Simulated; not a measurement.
**C₂H₄AlFO: a few dozen steps of dynamics**

Aim: follow C₂H₄AlFO for 50 steps with a Langevin thermostat (700 K) and see how far bonds stretch and how energy moves between motion and potential.

Method: PBE/6-31G* with D4 dispersion; program: unnamed code, Gaussian basis.

### Step 1. The relaxed structure

The geometry comes from an earlier relaxation with PBE0-D4 in a triple-zeta def2 set; it is a stationary point, not always the lowest conformer.

9 atoms, charge 0, spin multiplicity 1.

Atoms are counted from 1 here; the program's logs count them from 0.

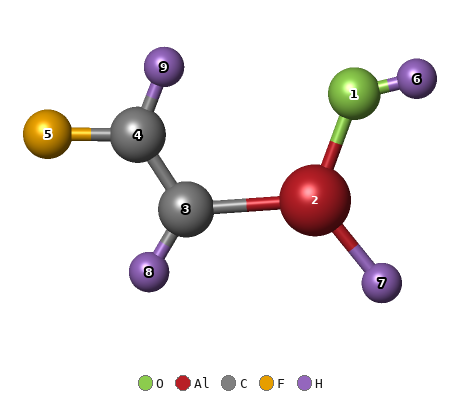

The geometry (oxygen green, aluminium red, carbon grey, fluorine amber, hydrogen purple); atoms are numbered from 1 in the order of the file.

### Step 2. Dynamics

Input file in.yaml:

```yaml
crystal:
  periodic: [false, false, false]
  atoms:
    - {symbol: O, position_ang: [-0.560690, 1.920376, -0.059526]}
    - {symbol: Al, position_ang: [0.308463, 0.761649, -0.946900]}
    - {symbol: C, position_ang: [0.380334, -0.973178, -0.123787]}
    - {symbol: C, position_ang: [-0.224995, -1.152955, 1.041382]}
    - {symbol: F, position_ang: [-0.229922, -2.323123, 1.691709]}
    - {symbol: H, position_ang: [-0.681341, 2.824680, -0.342034]}
    - {symbol: H, position_ang: [0.982804, 1.132735, -2.329135]}
    - {symbol: H, position_ang: [0.889077, -1.837452, -0.546118]}
    - {symbol: H, position_ang: [-0.775130, -0.398933, 1.597311]}
basis:
  gaussian: {orbitals: "6-31G*"}
hamiltonian: {xc: {name: PBE}, dispersion: d4}
md: {timestep: 1 fs, n_steps: 50, ensemble: nvt_langevin, temperature: 700, initial_velocities: maxwell_boltzmann, friction: 0.01, seed: 705}
```

Command:

```sh
$ dft run in.yaml --threads 2 --pin off --events-out ev --progress --plain --max-ram 4352MiB
```

Standard output, shortened:

```text
Functional definition: PBE
  name "PBE"
  cite "Perdew, Burke & Ernzerhof, Phys. Rev. Lett. 77, 3865 (1996) doi:10.1103/PhysRevLett.77.3865"
  parent pbe
[...]
973 factors; their error is unknown
[...]
mean field -13488.41715074 eV, -495.6901875121 hartree, gradient 1.7e-5 eV, S^2 0.000000; 0 other end points of the search recorded, 0 dependent functions left out
[...]
reference -13488.41719098 eV, -495.6901889908 hartree; 23, 23 occupied and 64, 64 virtual orbitals, 973 factors
md step     0: t =     0.00 fs  T =   622.2 K  F+E_penalty+E_count = -13488.57262936 eV  E_kin = 0.723856 eV  (29 SCF iters)
[...]
md step    12: t =    12.00 fs  T =   396.8 K  F+E_penalty+E_count = -13488.29805493 eV  E_kin = 0.461653 eV  (31 SCF iters, 3 dispersion substeps)
[...]
md step    24: t =    24.00 fs  T =   338.0 K  F+E_penalty+E_count = -13488.05527511 eV  E_kin = 0.393159 eV  (32 SCF iters, 3 dispersion substeps)
[...]
md step    36: t =    36.00 fs  T =   414.5 K  F+E_penalty+E_count = -13488.35384801 eV  E_kin = 0.482189 eV  (32 SCF iters, 3 dispersion substeps)
[...]
md step    48: t =    48.00 fs  T =   472.5 K  F+E_penalty+E_count = -13488.33839421 eV  E_kin = 0.549620 eV  (32 SCF iters, 3 dispersion substeps)
[...]
md step    49: t =    49.00 fs  T =   480.2 K  F+E_penalty+E_count = -13488.31721653 eV  E_kin = 0.558587 eV  (31 SCF iters, 3 dispersion substeps)
[...]
md step    50: t =    50.00 fs  T =   411.3 K  F+E_penalty+E_count = -13488.28461557 eV  E_kin = 0.478438 eV  (30 SCF iters, 3 dispersion substeps)
Total energy: -13488.28465598 eV, -495.6853184195 hartree
Atom 0 at    -1.013014     1.826135    -0.152605 Å, force    -1.035997     0.732476     0.237981 eV/Å
Atom 1 at     0.204584     0.908640    -0.887819 Å, force     1.241143     0.399047    -0.351984 eV/Å
Atom 2 at     0.432008    -0.881832    -0.235245 Å, force     0.365314    -0.631164     0.663935 eV/Å
Atom 3 at    -0.038672    -1.181597     1.011149 Å, force    -0.652816     1.746345     0.330394 eV/Å
Atom 4 at     0.042747    -2.334075     1.679867 Å, force     0.550380    -0.967352    -0.144057 eV/Å
Atom 5 at    -1.336784     2.717257    -0.402007 Å, force     0.335735    -0.446723     0.069529 eV/Å
Atom 6 at     1.368157     1.653547    -1.799349 Å, force    -0.504658    -0.323853     0.090670 eV/Å
Atom 7 at     1.125567    -1.557825    -0.812084 Å, force    -0.832334     0.074503     0.660260 eV/Å
Atom 8 at    -0.569181    -0.463013     1.746710 Å, force     0.533232    -0.583279    -1.556728 eV/Å
Dipole moment:    -0.111293     0.234973    -0.156956 e Å
```

Run time: 62 s. Hardware: 2 threads of Arm Neoverse V2, shared host.

### Step 3. The trajectory

One row in 4; energies are counted from the first frame:

```tsv
time (fs)	T (K)	potential (meV)	C4–H9 (Å)
0.0	622	0.0	1.086
4.0	431	119.1	1.063
8.0	251	411.5	1.227
12.0	397	274.6	1.023
16.0	578	240.0	1.152
20.0	481	394.8	1.217
24.0	338	517.4	0.986
28.0	397	398.9	1.204
32.0	580	138.7	1.111
36.0	414	218.8	1.054
40.0	446	313.6	1.169
44.0	475	268.7	1.051
48.0	472	234.2	1.106
```

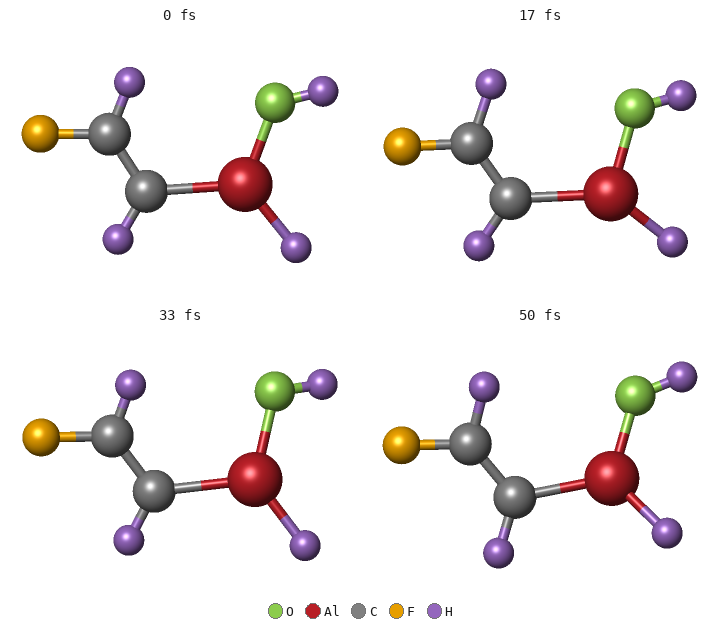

Four frames; sticks are those of the first frame.

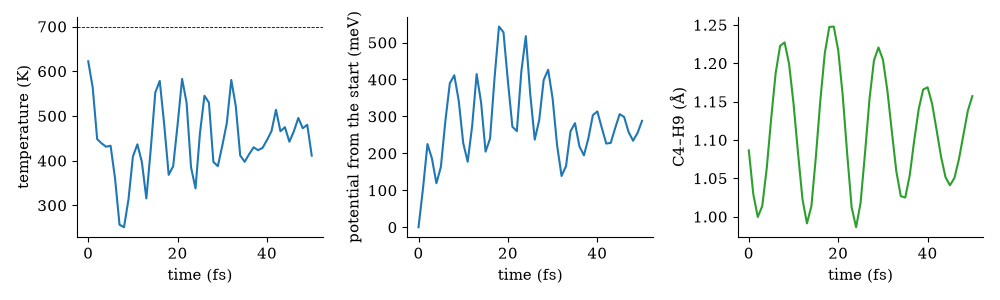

Temperature (the set value dashed), potential energy and the bond that swings most.

Positions (Å) and forces (eV/Å) at 50.0 fs:

```xyz
9

O    -1.013    1.826   -0.153   -1.036    0.732    0.238
Al    0.205    0.909   -0.888    1.241    0.399   -0.352
C     0.432   -0.882   -0.235    0.365   -0.631    0.664
C    -0.039   -1.182    1.011   -0.653    1.746    0.330
F     0.043   -2.334    1.680    0.550   -0.967   -0.144
H    -1.337    2.717   -0.402    0.336   -0.447    0.070
H     1.368    1.654   -1.799   -0.505   -0.324    0.091
H     1.126   -1.558   -0.812   -0.832    0.075    0.660
H    -0.569   -0.463    1.747    0.533   -0.583   -1.557
```

### Step 4. Outcome

```
                         quantity                          value
                           length             50 steps of 1.0 fs
temperature, first and last frame                     622, 411 K
         temperature, second half  mean 461 K, from 388 to 580 K
           swing of the potential                        543 meV
                   range of C4–H9               0.986 to 1.248 Å
```

The temperature starts at 622 K and ranges from 251 to 622 K; in so small a system it swings widely. The first value differs from the one set because the log counts other degrees of freedom than the draw of velocities did. C4–H9 swings most, by 0.26 Å; no bond breaks. A run of 50 fs gives no averages.
